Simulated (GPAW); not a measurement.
## Core-hole calculation of the S K edge in NbPS (Immm)

What does one-electron theory with a core hole give for the S K edge of NbPS (Immm)?

Main program and level: GPAW 26.7.0; X-ray absorption from dipole matrix elements to empty bands, plane-wave PAW LDA.

## (1) The structure

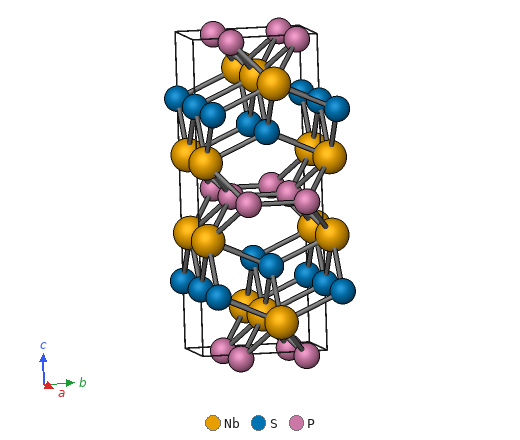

Start, viewed slightly off an axis; niobium orange, sulfur blue, phosphorus pink. 2×1×1 cells are drawn. This picture shows the conventional cell, with its axes. Some periodic images of atoms are drawn too.

## (2) Ground state of the crystal

The ground state comes first: it tells whether the system has a gap, which decides how the excited electron is treated.

File scf.py:

```python
import numpy as np
from ase import Atoms
from ase.parallel import parprint, paropen
from gpaw import GPAW, PW, FermiDirac, Mixer, MixerDif, setup_paths
from gpaw.test import gen
setup_paths.insert(0, '.')
gen('S', name='nch1s', xcname='LDA', corehole=(1, 0, 0), write_xml=True)
from gpaw.mpi import world
world.barrier()

atoms = Atoms('Nb2S2P2',
    cell=[[-1.719, 2.3625, 5.94],
     [1.719, -2.3625, 5.94],
     [1.719, 2.3625, -5.94]],
    scaled_positions=[[0.6232, 0.1232, 0.5],
     [0.3768, 0.8768, 0.5],
     [0.212, 0.212, 0],
     [0.788, 0.788, 0],
     [0.765, 0.5, 0.265],
     [0.235, 0.5, 0.735]],
    pbc=True)
atoms.calc = calc = GPAW(legacy_gpaw=True, mode=PW(430, force_complex_dtype=True), xc='LDA', setups={2: 'nch1s'},
    kpts={'size': (9, 9, 9), 'gamma': True}, occupations=FermiDirac(0.05),
    charge=0, mixer=Mixer(0.1, 5, 50), maxiter=150,
    convergence={'density': 0.0001, 'eigenstates': 1e-6}, txt='scf.txt')
energy = atoms.get_potential_energy() + calc.get_reference_energy()
ef = calc.get_fermi_level()
out = dict(energy=energy, fermi=ef, forces=atoms.get_forces().tolist())
parprint(f'all-electron energy {energy:.4f} eV, Fermi level {ef:.4f} eV')
ev = np.array([[calc.get_eigenvalues(k, s) for k in range(len(calc.get_ibz_k_points()))] for s in range(calc.get_number_of_spins())])
out['homo'], out['lumo'], out['counts'] = ev[ev < ef].max(), ev[ev > ef].min(), sorted(set((ev < ef).sum((0, 2)).tolist()))
out['filled'] = (ev[:, 0] < ef).sum(1).tolist()
import json
with paropen('out.json', 'w') as f:
    json.dump(out, f)
```

Started as:

```bash
$ OMP_NUM_THREADS=1 mpirun -n 4 gpaw python scf.py
```

Numbers of over 12 decimals in the logs are rounded to 6 here.

What it wrote:

```text
Input parameters:
  convergence: {density: 0.0001,
                eigenstates: 1e-06}
  kpts: {gamma: True,
         size: (9, 9, 9)}
  maxiter: 150
  mixer: {backend: pulay,
          beta: 0.1,
          method: separate,
          nmaxold: 5,
          weight: 50}
  mode: {ecut: 430.0,
         force_complex_dtype: True,
         name: pw}
  occupations: {fixmagmom: False,
                name: fermi-dirac,
                width: 0.05}
  setups: {2: nch1s}

Initialize ...

[... PAW data sets ...]

Reference energy: -247785.439619  # eV

Spin-paired calculation

[... convergence settings ...]
Symmetries present (total): 4
  [... symmetry matrices ...]

729 k-points: 9 x 9 x 9 Monkhorst-Pack grid
125 k-points in the irreducible part of the Brillouin zone
       k-points in crystal coordinates                weights
   0:     0.00000000    0.00000000    0.00000000          1/729
   1:     0.11111111   -0.11111111   -0.11111111          2/729
   2:     0.11111111   -0.11111111    0.00000000          4/729
   3:     0.11111111   -0.11111111    0.11111111          2/729
   4:     0.11111111    0.00000000   -0.11111111          4/729
   5:     0.11111111    0.00000000    0.00000000          4/729
   6:     0.11111111    0.11111111   -0.11111111          2/729
   7:     0.22222222   -0.22222222   -0.22222222          2/729
   8:     0.22222222   -0.22222222   -0.11111111          4/729
   9:     0.22222222   -0.22222222    0.00000000          4/729
          ...
 124:     0.44444444    0.44444444    0.44444444          8/729

Wave functions: Plane wave expansion
  Cutoff energy: 430.000 eV
  Number of coefficients (min, max): 1923, 1967
  Pulay-stress correction: 0.000000 eV/Ang^3 (de/decut=0.000000)
  Using FFTW library
  Wavefunction extrapolation:
    Improved wavefunction reuse through dual PAW basis

Occupation numbers: Fermi-Dirac:
  width: 0.0500  # eV

Eigensolver
   Davidson(niter=2)

Densities:
  Coarse grid: 32*32*32 grid
  Fine grid: 64*64*64 grid
  Total Charge: 0.000000

Density mixing:
  Method: separate
  Backend: pulay
  Linear mixing parameter: 0.1
  old densities: 5
  Width of damping distribution: 1.1
  Damping of long wavelength oscillations: 50

[... Hamiltonian set-up ...]
Number of atoms: 6
Number of atomic orbitals: 42
Number of bands in calculation: 33
Number of valence electrons: 48
Bands to converge: occupied

... initialized

Initializing position-dependent things.

Density initialized from atomic densities
Creating initial wave functions:
  33 bands from LCAO basis set

       S

        P

           Nb

       S Nb

            P

Atomic positions and initial magnetic moments

Positions:
   0 Nb     0.000000    2.362500    1.463616    ( 0.0000,  0.0000,  0.0000)
   1 Nb     1.719000    0.000000    4.476384    ( 0.0000,  0.0000,  0.0000)
   2 S     -0.000000   -0.000000    2.518560    ( 0.0000,  0.0000,  0.0000)
   3 S      0.000000    0.000000    9.361440    ( 0.0000,  0.0000,  0.0000)
   4 P     -0.000000    1.252125    5.940000    ( 0.0000,  0.0000,  0.0000)
   5 P      1.719000    1.110375   -0.000000    ( 0.0000,  0.0000,  0.0000)

Unit cell:
           periodic     x           y           z      points  spacing
  1. axis:    yes   -1.719000    2.362500    5.940000    32     0.1372
  2. axis:    yes    1.719000   -2.362500    5.940000    32     0.1032
  3. axis:    yes    1.719000    2.362500   -5.940000    32     0.0869

  Lengths:   6.619665   6.619665   6.619665
  Angles:  149.897754 138.181212  52.382353

Effective grid spacing dv^(1/3) = 0.1433

iter:   1   -53.117271
iter:   2   -51.509863   -1.03  -1.04
iter:   3   -50.252771   -0.93  -1.14
iter:   4   -50.283453   -2.24  -1.33
iter:   5   -50.094140   -1.39  -1.40
iter:   6   -50.069365   -2.45  -1.91
iter:   7   -50.040217   -2.50  -2.10
iter:   8   -50.041043   -3.49  -2.45
iter:   9   -50.038060c  -3.59  -2.64
iter:  10   -50.038175c  -4.28  -3.02
iter:  11   -50.037885c  -5.25  -3.07
iter:  12   -50.037796c  -5.08  -3.30
iter:  13   -50.037810c  -6.20c -3.50
iter:  14   -50.037792c  -6.47c -3.53
iter:  15   -50.037791c  -6.85c -3.65
iter:  16   -50.037785c  -7.07c -3.83
iter:  17   -50.037784c  -7.16c -4.00c

Converged after 17 iterations.

Dipole moment: (-0.000000, 0.000000, -0.000000) |e|*Ang

Energy contributions relative to reference atoms: (reference = -247785.439619)

Kinetic:        +19.166972
Potential:      -27.262161
External:        +0.000000
XC:             -41.732233
Entropy (-ST):   -0.027081
Local:           -0.196820
SIC:             +0.000000
--------------------------
Free energy:    -50.051324
Extrapolated:   -50.037784

Showing only first 2 kpts
 Kpt  Band  Eigenvalues  Occupancy
  0    22      8.95455    2.00000
  0    23      9.89045    1.99824
  0    24     10.29238    0.53745
  0    25     10.40288    0.07750

  1    22      7.93805    2.00000
  1    23      9.36400    2.00000
  1    24     10.57574    0.00254
  1    25     11.46214    0.00000

Fermi level: 10.24232

No gap
No difference between direct/indirect transitions

Forces in eV/Ang:
  0 Nb    0.00000    0.00000    0.17704
  1 Nb    0.00000    0.00000   -0.17704
  2 S     0.00000    0.00000    0.16324
  3 S     0.00000    0.00000   -0.16324
  4 P     0.00000   -0.39900   -0.00000
  5 P     0.00000    0.39900   -0.00000
Scalar-relativistic atomic LDA calculation for S (Sulfur, Z=16)
Core hole in 1s state (1s occupation: 2.0)
450 radial gridpoints.
|------------------------------------------------|
|------------------------------------------------|
[... the atom generator's iteration count ...]

Energy contributions:
-------------------------
Kinetic:     +398.923399
XC:           -24.210329
Potential:   -772.509196
-------------------------
Total:       -397.796126

state      eigenvalue         ekin         rmax
-----------------------------------------------
1s^2.0 :   -88.078630   121.519046        0.063
2s^2.0 :    -7.745453    18.438857        0.389
2p^6.0 :    -5.751715    17.606302        0.325
3s^2.0 :    -0.634959     2.788351        1.406
3p^4.0 :    -0.261139     1.948270        1.598
-----------------------------------------------
(units: Bohr and Hartree)

Generating PAW setup
Kinetic energy of the core from tauc = 386.637961197899
Cutoffs:
rc(s)=1.840
rc(p)=1.850
rc(d)=1.700
rc(vbar)=1.720
rc(comp)=1.430
rc(nct)=1.850

Kinetic energy of the core states: 385.553617
Charge: 0.0
Core electrons: 10.0
Valence electrons: 6.0
Pseudo-core charge: 0.059824
Shape function alpha=4.890
Pseudo-electron charge 6.430847
state    eigenvalue         norm
--------------------------------
3s(2) :    -0.634959     1.191395
*s    :     0.365041
3p(4) :    -0.261139     0.997058
*p    :     0.738861
*d    :     0.000000
--------------------------------

Diagonalizing with gridspacing h=0.050

state   all-electron     PAW
-------------------------------
3s:      -0.634959    -0.635587
3p:      -0.261139    -0.261554
*d:                    0.043150
*f:                    0.074695
-------------------------------
all-electron energy -247835.4774 eV, Fermi level 10.2423 eV
```

The job ended after 50 s (4 MPI ranks of AMD EPYC 9R14 (Zen 4), shared host; peak memory 0.28 GiB; 3.3 min of CPU time).

The mesh shows no gap, so the system is treated as a metal and the core electron is put at the Fermi level (neutral cell).

## (3) Supercell without a hole, the energy reference

The photon energy needs a difference of total energies, so the cell and mesh of the coming hole run are first run without a hole.

scf.py: that of step 2 with these lines changed.

```diff
@@ -10,15 +10,21 @@
 
-atoms = Atoms('Nb2S2P2',
-    cell=[[-1.719, 2.3625, 5.94],
-     [1.719, -2.3625, 5.94],
-     [1.719, 2.3625, -5.94]],
-    scaled_positions=[[0.6232, 0.1232, 0.5],
-     [0.3768, 0.8768, 0.5],
-     [0.212, 0.212, 0],
-     [0.788, 0.788, 0],
-     [0.765, 0.5, 0.265],
-     [0.235, 0.5, 0.735]],
+atoms = Atoms('Nb4S4P4',
+    cell=[[3.438, -4.725, 0],
+     [3.438, 4.725, 0],
+     [-1.719, 2.3625, 5.94]],
+    scaled_positions=[[0.8732, 0.25, 0.2464],
+     [0.3732, 0.75, 0.2464],
+     [0.6268, 0.25, 0.7536],
+     [0.1268, 0.75, 0.7536],
+     [0.212, 0, 0.424],
+     [0.712, 0.5, 0.424],
+     [0.788, 0, 0.576],
+     [0.288, 0.5, 0.576],
+     [0.3675, 0.1325, 0],
+     [0.8675, 0.6325, 0],
+     [0.1325, 0.3675, 0],
+     [0.6325, 0.8675, 0]],
     pbc=True)
-atoms.calc = calc = GPAW(legacy_gpaw=True, mode=PW(430, force_complex_dtype=True), xc='LDA', setups={2: 'nch1s'},
-    kpts={'size': (9, 9, 9), 'gamma': True}, occupations=FermiDirac(0.05),
+atoms.calc = calc = GPAW(legacy_gpaw=True, mode=PW(430, force_complex_dtype=True), xc='LDA', setups={4: 'nch1s'},
+    kpts={'size': (3, 3, 3), 'gamma': True}, occupations=FermiDirac(0.1),
     charge=0, mixer=Mixer(0.1, 5, 50), maxiter=150,
```

What it wrote:

```text
Input parameters:
  convergence: {density: 0.0001,
                eigenstates: 1e-06}
  kpts: {gamma: True,
         size: (3, 3, 3)}
  maxiter: 150
  mixer: {backend: pulay,
          beta: 0.1,
          method: separate,
          nmaxold: 5,
          weight: 50}
  mode: {ecut: 430.0,
         force_complex_dtype: True,
         name: pw}
  occupations: {fixmagmom: False,
                name: fermi-dirac,
[...]
<dir> UserWarning: Initial realspace grid (28,28,32) inconsistent with symmetries.
  warnings.warn(
<dir> UserWarning: Using symmetrized grid: (32,28,32).

  warnings.warn('Using symmetrized grid: ({},{},{}).\n'.format(*N_c))
<dir> UserWarning: Initial realspace grid (28,28,32) inconsistent with symmetries.
  warnings.warn(
<dir> UserWarning: Using symmetrized grid: (32,28,32).

  warnings.warn('Using symmetrized grid: ({},{},{}).\n'.format(*N_c))
all-electron energy -495670.9443 eV, Fermi level 10.2194 eV
[key lines of the parts left out:]
Converged after 16 iterations.
Dipole moment: (-0.000000, 0.000000, -0.000000) |e|*Ang
Free energy:   -100.169657
Fermi level: 10.21938
```

Elapsed: 16 s, on 4 MPI ranks; peak memory 0.23 GiB; 63 s of CPU time.

Reference energy: -495670.944 eV with the cores included.

(Continued in part 2 of 3.)

[Banner, clock and machine lines of the logs are left out without a mark of their own.]

[Logs are printed without paths, hosts, clocks, repeated set-up lines and the standing remarks that a program may print on its own settings, such as how far it seeks lower states.]

[Hosts, paths, dates, database ids (printed as entryN), source tags and the programs' standing remarks are cut or masked in the printed files.]

[Lists of maxima count a maximum above −3 eV only where it reaches 4 % of the highest in the window and stands out from its surroundings by 2 % of it (1.5 % where it reaches 55 %); shoulders and weaker maxima are passed over, and of the rest the first, up to two pre-edge ones and the few strongest are named.]
